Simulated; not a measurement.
# Ru: single-point calculation

System: Ru (8 atoms in the cell).
Method: DFT, LDA, plane waves, PAW, no spin polarisation.

The structure derives from a Materials Project entry. Figures and captions count atoms from 1; the log counts them from 0 in places.

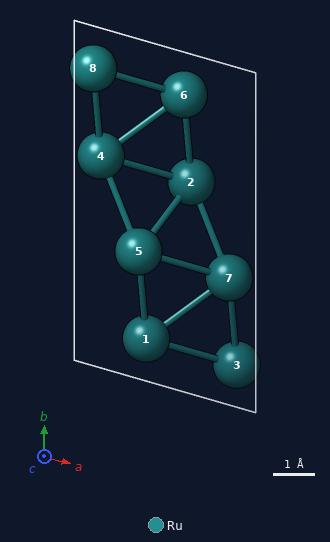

Fig. 1: The input geometry (ball-and-stick view of the cell of the calculation, along the c axis; atoms are numbered from 1 in the order of the input). An atom can appear more than once, as a periodic image. Near neighbours in the periodic cell (some may lie outside the picture): Ru has 12 Ru at 2.56 to 2.71 Å.

The input:
```yaml
crystal:
  lattice:
    - [5.4019422398, 2.8e-09, -0.0006094048]
    - [-2.7009711157, 8.1029134095, 0.0003798088]
    - [-1.3507518894, 2.18819e-05, 2.3441286668]
  atoms:
    - { symbol: Ru, position: [0.3958272516, 0.1249985768, 0.3333995212] }
    - { symbol: Ru, position: [0.6458272516, 0.6249985768, 0.3333995212] }
    - { symbol: Ru, position: [0.8958272516, 0.1249985768, 0.3333995212] }
    - { symbol: Ru, position: [0.1458272516, 0.6249985768, 0.3333995212] }
    - { symbol: Ru, position: [0.3541727484, 0.3750014232, 0.6666004788] }
    - { symbol: Ru, position: [0.6041727484, 0.8750014232, 0.6666004788] }
    - { symbol: Ru, position: [0.8541727484, 0.3750014232, 0.6666004788] }
    - { symbol: Ru, position: [0.1041727484, 0.8750014232, 0.6666004788] }
kpoints:
  mp_grid: { grid: [9, 6, 19] }
hamiltonian:
  xc: lda
scf:
  occupations: { method: gaussian, width: 0.1 }
output:
  forces: true
  eigenvalues: true
  stress: true
accuracy: high
```

Run as:
```bash
dft run input.yaml --threads 8 --pin off --max-ram 20480MiB --backend cpu --events-out ev --progress --plain --runs-dir out
```

Log:
```
Warning: 8 symmetry operations that the atoms keep within the bar at which the run's group was sought (crystal.symmetry.tolerance 1.0e-5, or twice it) were not taken beside the 8 unitary ones that the detection took (of a slab, those that keep its plane). If the more symmetric cell is meant, write the vectors of crystal.lattice to more decimals, or, with the positions in fractional coordinates, give it by lengths and angles (which lays the cell in the standard orientation, to which the deck's other Cartesian keys then refer), with the lengths that are meant to be equal typed equal, the angles likewise, and each angle that the symmetry fixes typed at its exact value (of a frozen-density pass: in the run whose state it reads). The detection then takes those 8 too, where the atoms keep them as a group. The lattice (crystal.lattice as typed, or as saved on a frozen-density pass laid at its state's geometry) misses each of them by more than the tolerance, the farthest off changing a squared length by the fraction 3.7e-5. The run does not impose them: its cell is that one, or, where this deck is also told that its lattice was moved onto its group, that cell laid onto the operations that were taken. If the cell is strained on purpose, what lies past the tolerance is rightly left out.
Engine: dft, aarch64-unknown-linux-gnu
Pseudopotentials: kind: paw
Pseudopotential: Ru, paw, valence charge 16, recommended cutoff 420 eV (normal), Ru.paw
Functional definition: SPW92
  exchange = slater_x
  correlation = pw_c
Crystal: 8 atoms, lattice volume = 102.599 Å³
Basis set: ecut = 420 eV, 2013 PW (Γ)
Bands: 77, of which v1, the nominal top of the filled ones, is band 64 counted from 1 (63 counted from 0)
Symmetry: 8 space group operations
Space group: P-1 (ITA 2), of the structure as read, at distance tolerance 4.7e-5 Å
k-points: 514 of 1026
Non-local potential: Ru, projectors of the file, l = 0: 3, l = 1: 2, l = 2: 2, l = 3: 1
PAW form: soft (Blöchl's): semilocal exchange-correlation on the pseudo side does not see the compensation charge
PAW frozen core: Ru, regenerated for the run's functional, and the local potential with it (the file was generated under x = pbe(κ = 0.804, μ = 0.2195149727645171), c = pbe(β = 0.06672455060314922))
PAW one-centre angular grid: Ru, 590 points (default); XC on 64 Gauss nodes
Initial density: superposition of atomic densities (neutral atoms: chi_scale 0, normalization atom), corrected by the library's trained network
Initial wavefunctions: pseudopotential atomic-orbital guess
Functional: x = slater, c = lda
SCF iter   1: F=—  HF=-46066.023919 eV  |F-HF|=—  |Δ(HF+E_count)|=         —  Δρ=1.13e-2  dr2=6.25e-2  ethr=1.77e-3  ⟨swp⟩=5.1  Hψ=130156  notcnv=0
preconditioner: auto → Kerker (q_TF=auto, 2.831 Å⁻¹)  [metal: Δε(μ)=0.001 eV  Ē_g=5.394 eV  σ=0.100 eV  W_gap=0.00  n_scr=44 (ndim 8)  ℏωp=29.3 eV  f_vac=0.000  D(μ)=5.61/eV (n_scr^D=66)]
SCF iter   2: F=—  HF=-46066.014715 eV  |F-HF|=—  |Δ(HF+E_count)|=   9.20e-3  Δρ=5.77e-3  dr2=1.38e-2  ethr=4.88e-5  ⟨swp⟩=2.6  Hψ=73411  notcnv=0
SCF iter   3: F=—  HF=-46066.013009 eV  |F-HF|=—  |Δ(HF+E_count)|=   1.71e-3  Δρ=8.31e-4  dr2=2.73e-4  ethr=1.08e-5  ⟨swp⟩=2.0  Hψ=57087  notcnv=0
SCF iter   4: F=—  HF=-46066.013035 eV  |F-HF|=—  |Δ(HF+E_count)|=   2.63e-5  Δρ=9.17e-5  dr2=6.87e-6  ethr=2.13e-7  ⟨swp⟩=2.4  Hψ=66518  notcnv=0
SCF iter   5: F=—  HF=-46066.013014 eV  |F-HF|=—  |Δ(HF+E_count)|=   2.08e-5  Δρ=3.27e-5  dr2=1.01e-6  ethr=5.36e-9  ⟨swp⟩=2.0  Hψ=70128  notcnv=0
iter 6 met the thresholds in force, and the SCF goes on for the forces or the stress (scf.convergence.dr2_threshold)
SCF iter   6: F=-46066.013014 eV  HF=-46066.013014 eV  |F-HF|=2.81e-9  |Δ(HF+E_count)|=   3.41e-7  Δρ=6.26e-6  dr2=2.56e-8  ethr=7.81e-11  ⟨swp⟩=6.3  Hψ=162416  notcnv=0
SCF iter   7: F=—  HF=-46066.013014 eV  |F-HF|=—  |Δ(HF+E_count)|=  4.95e-10  Δρ=1.02e-6  dr2=5.43e-10  ethr=2.00e-11  ⟨swp⟩=2.0  Hψ=66887  notcnv=0
SCF iter   8: F=-46066.013014 eV  HF=-46066.013014 eV  |F-HF|=0.00e0  |Δ(HF+E_count)|=  4.37e-11  Δρ=1.41e-7  dr2=9.31e-12  ethr=1.00e-12  ⟨swp⟩=4.0  Hψ=133428  notcnv=0
SCF 1 converged in 8 iterations: F = -46066.013014 eV  dr2 = 9.31e-12
  greatest PAW one-centre occupation: 0.999 electrons in one spin orbital (limit 2), on the Ru atom at site 7 (counted from 0), in its partial waves of l = 0
SCF converged after 8 iterations
Free energy (F): -46066.013014 eV
Harris-Foulkes:  -46066.013014 eV  (|F-HF|=0.00e0)
Internal energy: -46065.984497 eV  (E = F + TS)
E sigma→0 (E₀):  -46065.998755 eV
Entropy (-TS):   -0.028517 eV (-3.565 meV/atom)
Fermi energy:    24.918409 eV
--- Per-component energies (eV) ---
  E_band       = -265.681660
  E_kinetic    = 4135.973371
  E_local      = -9656.495536  (includes V_loc(G=0)·N_el)
  E_nonlocal   = 2788.631094
  E_hartree    = 3093.761097
  E_xc         = -1524.685177
  E_vxc        = -1922.232498  (∫ρ·V_xc dr)
  E_paw        = -26731.669722  (= ΣΔE_a)
  E_vpaw       = -1799.078721  (= ΣTr[D̂ρ^β])
  E_aug_tail   = -0.001768  (compensation charges beyond the density's cutoff)
  E_ewald      = -18176.071334
  E_core_change = 4.573480  (= ΣΔE_core)
  E_smearing   = -0.028517  (= −TS)
  E_closure    = -0.000000  (closes the sum)
  Σ components = -46066.013014   (vs F -46066.013014, Δ=0.00e0)
--- Forces (eV/Å), atoms counted from 1 ---
  atom   1  Ru    -0.00192771     0.00109080    -0.02153779
  atom   2  Ru    -0.00192771     0.00109080    -0.02153779
  atom   3  Ru    -0.00192771     0.00109080    -0.02153779
  atom   4  Ru    -0.00192771     0.00109080    -0.02153779
  atom   5  Ru     0.00192771    -0.00109080     0.02153779
  atom   6  Ru     0.00192771    -0.00109080     0.02153779
  atom   7  Ru     0.00192771    -0.00109080     0.02153779
  atom   8  Ru     0.00192771    -0.00109080     0.02153779
  max |Σ_I F_I| component: 2.08e-17 eV/Å
--- Stress (GPa, compression-positive) ---
        0.739730      -0.033929      -0.001104
       -0.033929      28.576213      -0.005392
       -0.001104      -0.005392       0.071747
  P = ⅓ Tr σ = 9.7959 GPa (97.959 kbar)
--- Band table (eV; the first three rows and the last of 514) ---
  k-point 0: bands = ["-48.2320", "-48.0740", "-48.0740", "-47.9997", "-47.9997", "-47.9258", "-47.9258", "-47.9123", "-18.9729", "-18.7741", "-18.7741", "-18.5384", "-18.5384", "-18.2255", "-18.2255", "-18.0692", "-18.0692", "-18.0360", "-18.0360", "-17.8334", "-17.8295", "-17.7486", "-17.7486", "-17.7272", "-17.7272", "-17.7001", "-17.7001", "-17.6959", "-17.6959", "-17.5651", "-17.5606", "-17.4322", "16.5296", "18.1154", "18.1243", "18.1243", "18.5435", "18.5435", "18.6180", "18.6181", "20.4952", "20.4952", "20.6032", "20.6032", "21.6204", "21.6205", "21.6532", "21.6533", "21.8010", "21.8010", "21.9567", "21.9952", "22.3171", "22.3174", "22.8063", "22.8568", "22.8910", "22.9267", "22.9344", "23.4570", "23.4570", "25.5819", "25.5820", "25.5935", "25.5938", "25.6803", "25.6803", "25.7659", "25.7659", "26.1846", "26.1988", "26.4622", "26.4622", "26.6602", "26.6602", "26.9493", "28.0082"]
  k-point 1: bands = ["-48.2272", "-48.0711", "-48.0711", "-47.9998", "-47.9998", "-47.9257", "-47.9257", "-47.9113", "-18.9613", "-18.7631", "-18.7631", "-18.5302", "-18.5302", "-18.2349", "-18.2348", "-18.1062", "-18.1060", "-18.0080", "-18.0078", "-17.8540", "-17.8375", "-17.7755", "-17.7753", "-17.7124", "-17.7122", "-17.7086", "-17.7085", "-17.7010", "-17.7009", "-17.5870", "-17.5625", "-17.4391", "16.6350", "18.1839", "18.1840", "18.1914", "18.6431", "18.6432", "18.7146", "18.7147", "20.4809", "20.4809", "20.6535", "20.6535", "21.4248", "21.4250", "21.7022", "21.7023", "21.7181", "21.7182", "21.7801", "22.0804", "22.3770", "22.3773", "22.8151", "22.8375", "22.8656", "22.9579", "22.9683", "23.4815", "23.4816", "25.1881", "25.1882", "25.3777", "25.5816", "25.5818", "25.6435", "25.6435", "25.6638", "25.6639", "26.2515", "26.5441", "26.5441", "26.7174", "26.7174", "27.9034", "28.1235"]
  k-point 2: bands = ["-48.2131", "-48.0625", "-48.0625", "-47.9999", "-47.9999", "-47.9256", "-47.9256", "-47.9086", "-18.9270", "-18.7319", "-18.7319", "-18.5104", "-18.5103", "-18.2647", "-18.2645", "-18.1569", "-18.1567", "-17.9821", "-17.9819", "-17.9137", "-17.8601", "-17.8178", "-17.8176", "-17.7301", "-17.7300", "-17.7154", "-17.7153", "-17.7002", "-17.7001", "-17.6499", "-17.5683", "-17.4598", "16.9406", "18.3604", "18.3604", "18.4015", "18.9292", "18.9292", "18.9812", "18.9813", "20.4009", "20.4011", "20.7623", "20.7623", "21.0410", "21.0412", "21.4224", "21.5442", "21.5443", "21.9062", "21.9063", "22.3327", "22.3968", "22.3971", "22.5347", "22.6802", "22.7085", "23.1964", "23.2685", "23.4379", "23.4380", "24.3520", "24.3521", "24.5133", "25.4722", "25.4723", "25.5522", "25.5524", "25.9000", "25.9001", "26.2534", "26.2534", "26.3903", "26.8113", "26.8114", "28.5126", "28.5126"]
  k-point 513: bands = ["-48.1666", "-48.0758", "-48.0635", "-48.0469", "-48.0237", "-47.9338", "-47.9213", "-47.9017", "-18.8097", "-18.6734", "-18.6733", "-18.4177", "-18.3368", "-18.3305", "-18.2775", "-18.1189", "-18.0874", "-18.0584", "-17.9775", "-17.9571", "-17.9543", "-17.8181", "-17.8033", "-17.7881", "-17.7523", "-17.7308", "-17.7142", "-17.6896", "-17.6360", "-17.6298", "-17.6017", "-17.5327", "17.8977", "18.5979", "18.6017", "18.9298", "19.3319", "19.3562", "19.4782", "19.6150", "20.1942", "20.3748", "20.4754", "20.7120", "20.7899", "20.9745", "21.1594", "21.4315", "21.9239", "21.9888", "22.0312", "22.1342", "22.2346", "22.2918", "22.3061", "22.5375", "22.5385", "22.6026", "23.1983", "23.6654", "23.6791", "23.6798", "23.8263", "24.1494", "24.3018", "24.5015", "24.9706", "25.0843", "25.3839", "25.4250", "25.5753", "25.6708", "26.3400", "26.6484", "26.7071", "26.7856", "26.8629"]
```

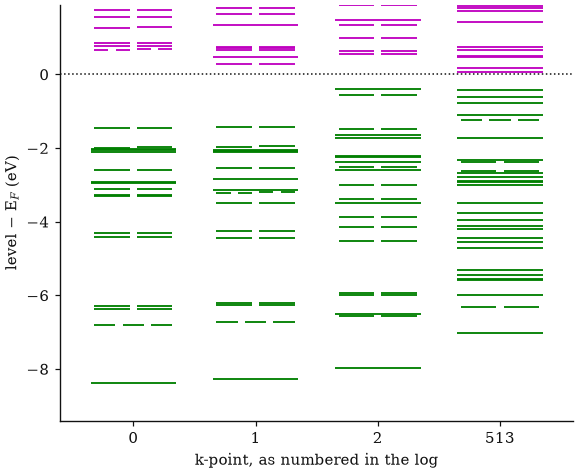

Fig. 2: Kohn–Sham levels near the Fermi level (dotted) at the few k-points that the log prints; levels within 0.02 eV of each other stand side by side. The system is metallic on the full mesh.

Results in brief:

| quantity | value |
| --- | --- |
| outcome | converged |
| space group (tolerance 0.01 Å) | P6₃/mmc (194) |
| electrons treated | 128 |
| free energy | −46066.0130 eV |
| Fermi energy | 24.918 eV |
| gap on the k-point mesh | none (metallic) |
| pressure | 9.80 GPa |
| largest force (length of the vector) | 0.022 eV/Å |
| hardware | 8 threads of Arm Neoverse V2, 24 GiB of memory available, shared host |
| wall time | 29 s (CPU time 3.8 min) |
| peak memory | 2.6 GiB |

Remarks:

Settings chosen away from the usual ones: kpoints.mp_grid.grid set to [9, 6, 19] (from [7, 5, 15]); accuracy set to high; basis.ecutwfc removed. The program warns: near-symmetries of the structure were not used.
